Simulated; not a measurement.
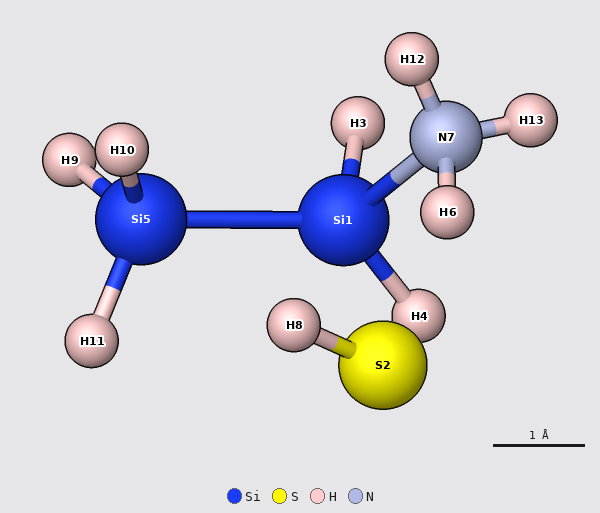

**Figure 1.** The input geometry (ball-and-stick view, seen at a tilt; atoms are numbered from 1 in the order of the input). Bond lengths as drawn: H–N 1.01 to 1.11 Å, H–S 1.33 Å, H–Si 1.45 to 1.50 Å, N–Si 1.90 Å and Si–Si 2.31 Å.

**Geometry relaxation, with input and output: Si$_{2}$NH$_{9}$S (part 1 of 2)**

System: Si$_{2}$NH$_{9}$S.
Method: RKS PBE0-D4/def2-SVP.

The input holds or restrains some coordinates. Figures and captions count atoms from 1; the log counts them from 0 in places.

## Log
```
Functional definition: PBE0
  name "PBE0"
  cite "Adamo & Barone, J. Chem. Phys. 110, 6158 (1999) doi:10.1063/1.478522"
  cite "Perdew, Burke & Ernzerhof, Phys. Rev. Lett. 77, 3865 (1996) doi:10.1103/PhysRevLett.77.3865"
  parent pbe
  parameter a = 0.25
  parameter kappa = 0.804
  parameter beta = 0.06672455060314922
  exchange = (1 - a)*pbe_x(kappa = kappa, mu = beta*pi^2/3) + a*exact_x
  correlation = pbe_c(beta = beta)
1173 factors; integrals over basis functions are off by at most 3.8e-4 eV
mean field evaluation 1: about -28201.6503 eV, gradient 4.0e1 eV
mean field evaluation 2: about -28200.2122 eV, gradient 4.7e1 eV
mean field evaluation 4: about -28204.9466 eV, gradient 1.7e0 eV
mean field evaluation 8: about -28204.9644 eV, gradient 6.8e-2 eV
mean field evaluation 16: about -28204.9644 eV, gradient 4.3e-5 eV
mean field -28204.96444818 eV, -1036.5133254592 hartree, gradient 4.3e-5 eV, S^2 0.000000; 0 other end points of the search recorded, 0 dependent functions left out
the calculation of the forces begins
reference -28204.96447672 eV, -1036.5133265078 hartree; 30, 30 occupied and 83, 83 virtual orbitals, 1173 factors
relax step   1: F+E_penalty+E_count = -28205.24851375 eV  Δ(F+E_penalty+E_count) = +0.000e0 eV  max|allowed force component| = 6.821e-1 eV/Å  Δτ_max = 0.0000 Å  (25 SCF iters, accepted)
  distance Si 0 - N 6 held at 1.898696 Å   reaction = +4.3951e-1 eV/Å
  distance S 1 - H 5 held at 1.842734 Å   reaction = -3.5363e-1 eV/Å
  distance Si 0 - S 1 held at 2.772028 Å   reaction = -3.4317e-2 eV/Å
  distance H 5 - N 6 held at 1.114013 Å   reaction = +5.1631e-4 eV/Å
these checks for a lower state are left out or cut short: starts, cluster_reference, orbital_swaps, neighbouring_geometries, increment
1173 factors; integrals over basis functions are off by at most 4.3e-4 eV
mean field -28205.07237994 eV, -1036.5172918779 hartree, gradient 6.7e-6 eV, S^2 0.000000; 0 other end points of the search recorded, 0 dependent functions left out
the calculation of the forces begins
reference -28205.07240889 eV, -1036.5172929421 hartree; 30, 30 occupied and 83, 83 virtual orbitals, 1173 factors
relax step   2: F+E_penalty+E_count = -28205.35713591 eV  Δ(F+E_penalty+E_count) = -1.086e-1 eV  max|allowed force component| = 3.659e-1 eV/Å  Δτ_max = 0.1910 Å  (28 SCF iters, accepted)
  distance Si 0 - N 6 held at 1.898696 Å   reaction = +5.1609e-2 eV/Å
  distance S 1 - H 5 held at 1.842734 Å   reaction = -3.4978e-1 eV/Å
  distance Si 0 - S 1 held at 2.772028 Å   reaction = -4.1040e-1 eV/Å
  distance H 5 - N 6 held at 1.114013 Å   reaction = -3.5174e-1 eV/Å
these checks for a lower state are left out or cut short: starts, cluster_reference, orbital_swaps, neighbouring_geometries, increment
1173 factors; integrals over basis functions are off by at most 4.3e-4 eV
mean field -28205.09559543 eV, -1036.5181450317 hartree, gradient 8.0e-5 eV, S^2 0.000000; 0 other end points of the search recorded, 0 dependent functions left out
the calculation of the forces begins
reference -28205.09562422 eV, -1036.5181460897 hartree; 30, 30 occupied and 83, 83 virtual orbitals, 1173 factors
relax step   3: F+E_penalty+E_count = -28205.38058076 eV  Δ(F+E_penalty+E_count) = -2.344e-2 eV  max|allowed force component| = 2.995e-1 eV/Å  Δτ_max = 0.1267 Å  (24 SCF iters, accepted)
  distance Si 0 - N 6 held at 1.898696 Å   reaction = +4.3646e-2 eV/Å
  distance S 1 - H 5 held at 1.842734 Å   reaction = -3.5983e-1 eV/Å
  distance Si 0 - S 1 held at 2.772028 Å   reaction = -2.6505e-1 eV/Å
  distance H 5 - N 6 held at 1.114013 Å   reaction = -3.2189e-1 eV/Å
these checks for a lower state are left out or cut short: starts, cluster_reference, orbital_swaps, neighbouring_geometries, increment
1173 factors; integrals over basis functions are off by at most 4.3e-4 eV
mean field evaluation 32: about -28205.1002 eV, gradient 2.3e-5 eV
mean field -28205.10016979 eV, -1036.5183131361 hartree, gradient 8.0e-5 eV, S^2 0.000000; 0 other end points of the search recorded, 0 dependent functions left out
the calculation of the forces begins
reference -28205.10019865 eV, -1036.5183141968 hartree; 30, 30 occupied and 83, 83 virtual orbitals, 1173 factors
relax step   4: F+E_penalty+E_count = -28205.38558773 eV  Δ(F+E_penalty+E_count) = -5.007e-3 eV  max|allowed force component| = 1.503e-1 eV/Å  Δτ_max = 0.0935 Å  (24 SCF iters, accepted)
  distance Si 0 - N 6 held at 1.898696 Å   reaction = +3.9805e-2 eV/Å
  distance S 1 - H 5 held at 1.842734 Å   reaction = -3.6247e-1 eV/Å
  distance Si 0 - S 1 held at 2.772028 Å   reaction = -2.6300e-1 eV/Å
  distance H 5 - N 6 held at 1.114013 Å   reaction = -2.9635e-1 eV/Å
these checks for a lower state are left out or cut short: starts, cluster_reference, orbital_swaps, neighbouring_geometries, increment
1173 factors; integrals over basis functions are off by at most 4.3e-4 eV
mean field -28205.10523988 eV, -1036.5184994587 hartree, gradient 7.8e-5 eV, S^2 0.000000; 0 other end points of the search recorded, 0 dependent functions left out
the calculation of the forces begins
reference -28205.10526877 eV, -1036.5185005202 hartree; 30, 30 occupied and 83, 83 virtual orbitals, 1173 factors
relax step   5: F+E_penalty+E_count = -28205.39157596 eV  Δ(F+E_penalty+E_count) = -5.988e-3 eV  max|allowed force component| = 1.021e-1 eV/Å  Δτ_max = 0.0453 Å  (24 SCF iters, accepted)
  distance Si 0 - N 6 held at 1.898696 Å   reaction = +5.3462e-2 eV/Å
  distance S 1 - H 5 held at 1.842734 Å   reaction = -3.6770e-1 eV/Å
  distance Si 0 - S 1 held at 2.772028 Å   reaction = -2.9303e-1 eV/Å
  distance H 5 - N 6 held at 1.114013 Å   reaction = -2.9568e-1 eV/Å
these checks for a lower state are left out or cut short: starts, cluster_reference, orbital_swaps, neighbouring_geometries, increment
1173 factors; integrals over basis functions are off by at most 4.2e-4 eV
mean field -28205.10704337 eV, -1036.5185657358 hartree, gradient 7.7e-5 eV, S^2 0.000000; 0 other end points of the search recorded, 0 dependent functions left out
the calculation of the forces begins
reference -28205.10707229 eV, -1036.5185667985 hartree; 30, 30 occupied and 83, 83 virtual orbitals, 1173 factors
relax step   6: F+E_penalty+E_count = -28205.39367313 eV  Δ(F+E_penalty+E_count) = -2.097e-3 eV  max|allowed force component| = 4.075e-2 eV/Å  Δτ_max = 0.0307 Å  (24 SCF iters, accepted)
  distance Si 0 - N 6 held at 1.898696 Å   reaction = +4.3706e-2 eV/Å
  distance S 1 - H 5 held at 1.842734 Å   reaction = -3.7712e-1 eV/Å
  distance Si 0 - S 1 held at 2.772028 Å   reaction = -2.8073e-1 eV/Å
  distance H 5 - N 6 held at 1.114013 Å   reaction = -3.2815e-1 eV/Å
these checks for a lower state are left out or cut short: starts, cluster_reference, orbital_swaps, neighbouring_geometries, increment
1173 factors; integrals over basis functions are off by at most 4.2e-4 eV
mean field -28205.10802559 eV, -1036.5186018315 hartree, gradient 7.9e-5 eV, S^2 0.000000; 0 other end points of the search recorded, 0 dependent functions left out
the calculation of the forces begins
reference -28205.10805450 eV, -1036.5186028942 hartree; 30, 30 occupied and 83, 83 virtual orbitals, 1173 factors
relax step   7: F+E_penalty+E_count = -28205.39475879 eV  Δ(F+E_penalty+E_count) = -1.086e-3 eV  max|allowed force component| = 2.468e-2 eV/Å  Δτ_max = 0.0336 Å  (24 SCF iters, accepted)
  distance Si 0 - N 6 held at 1.898696 Å   reaction = +5.7145e-2 eV/Å
  distance S 1 - H 5 held at 1.842734 Å   reaction = -3.8823e-1 eV/Å
  distance Si 0 - S 1 held at 2.772028 Å   reaction = -2.7049e-1 eV/Å
  distance H 5 - N 6 held at 1.114013 Å   reaction = -3.4175e-1 eV/Å
1173 factors; integrals over basis functions are off by at most 4.2e-4 eV
mean field evaluation 64: about -28205.1080 eV, gradient 4.3e-5 eV
```

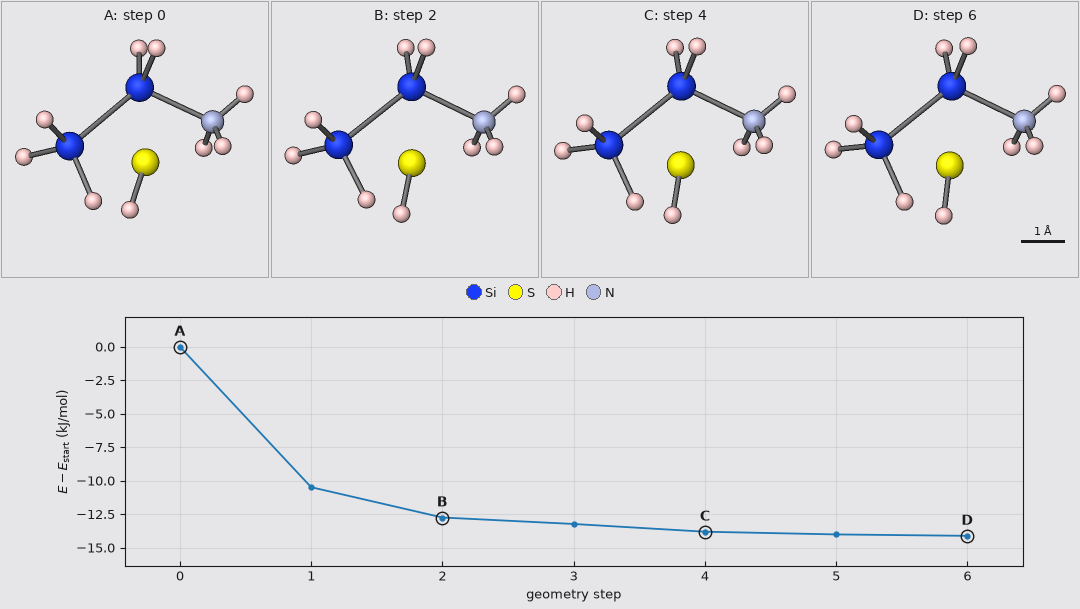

**Figure 2.** Frames of the restrained relaxation (ball-and-stick view, seen at a tilt) above the curves, on which the letters mark them (the first geometry is step 0 here and step 1 in the log).

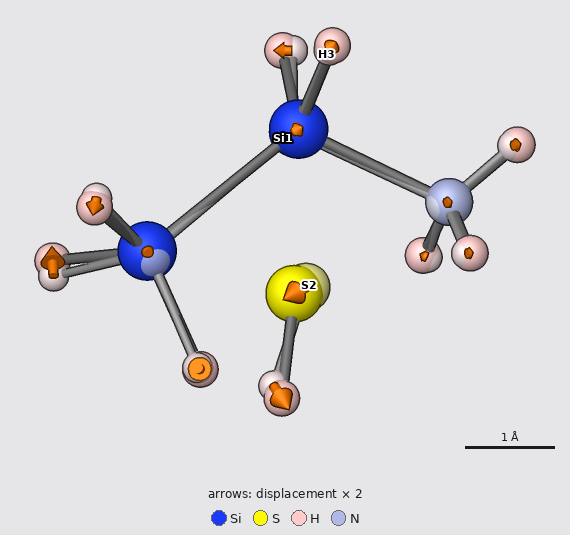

**Figure 3.** Start (faint) and end (solid) with the displacements as orange arrows, magnified 2 times (ball-and-stick view, seen at a tilt). The two geometries are laid on each other by the best rigid fit. The largest move after the best rigid fit is that of H8, 0.23 Å. By element the largest moves are H 0.23 Å, S 0.21 Å, Si 0.08 Å, N 0.05 Å. Among the contacts that change: Si1–H4 1.454 → 1.486 Å, Si5–H11 1.459 → 1.488 Å, Si5–H10 1.471 → 1.498 Å, S2–H8 1.327 → 1.353 Å. Among the angles that change: H4–Si1–Si5 130.9° → 121.4°, Si1–Si5–H10 111.4° → 107.3°, H3–Si1–H4 100.7° → 104.2°. Over 6 geometry steps the energy falls by 14.1 kJ/mol. The largest force component goes from 0.68 to 0.025 eV/Å. (Atoms are counted from 1 in the order of the input.)

```
mean field -28205.10802559 eV, -1036.5186018315 hartree, gradient 7.9e-5 eV, S^2 0.000000; 1 other end points of the search recorded, 0 dependent functions left out
the calculation of the forces begins
reference -28205.10805450 eV, -1036.5186028942 hartree; 30, 30 occupied and 83, 83 virtual orbitals, 1173 factors
Total energy: -28205.39478771 eV, -1036.5291401451 hartree
Atom 0 at    -1.025576     0.108698     0.055208 Å, force    -0.126725     0.203278    -0.043914 eV/Å
Atom 1 at     0.731326    -2.034576    -0.006525 Å, force     0.292169    -0.434206     0.286944 eV/Å
Atom 2 at    -1.943477     1.273934    -0.272429 Å, force    -0.009420     0.002359    -0.003362 eV/Å
Atom 3 at    -1.953495    -1.016051     0.342451 Å, force     0.001596     0.000153    -0.010237 eV/Å
Atom 4 at     0.536984     0.820351     1.625816 Å, force     0.005976     0.007377     0.007374 eV/Å
Atom 5 at     0.223619    -1.005626    -1.448455 Å, force     0.068524    -0.059360    -0.219369 eV/Å
Atom 6 at    -0.360155    -0.094006    -1.711476 Å, force    -0.219224     0.274091    -0.039784 eV/Å
Atom 7 at     1.953957    -1.456417     0.015384 Å, force    -0.008340     0.000898     0.004136 eV/Å
Atom 8 at     0.160309     2.143645     2.230005 Å, force    -0.000450     0.001483     0.000836 eV/Å
Atom 9 at     1.832205     1.025999     0.902664 Å, force    -0.002999     0.002692     0.001001 eV/Å
Atom 10 at     0.689900    -0.190745     2.706640 Å, force    -0.005779    -0.000236     0.006815 eV/Å
Atom 11 at     0.236114     0.676661    -2.020128 Å, force     0.010797    -0.010183    -0.001270 eV/Å
Atom 12 at    -1.081611    -0.252068    -2.419153 Å, force    -0.006123     0.011653     0.010831 eV/Å
Dipole moment:    -0.196703     0.663725    -0.808401 e Å
```

The PBE0-D4/def2-SVP run behind this (13 atoms in its input) took 5.5 s (wall time) on 8 threads of Intel Xeon 6975P-C. The command was `dft run in.yaml --threads 8 --pin off --events-out ev --progress --plain --max-ram 19148MiB`. The host was shared, so the time is rough. The program was a development build.
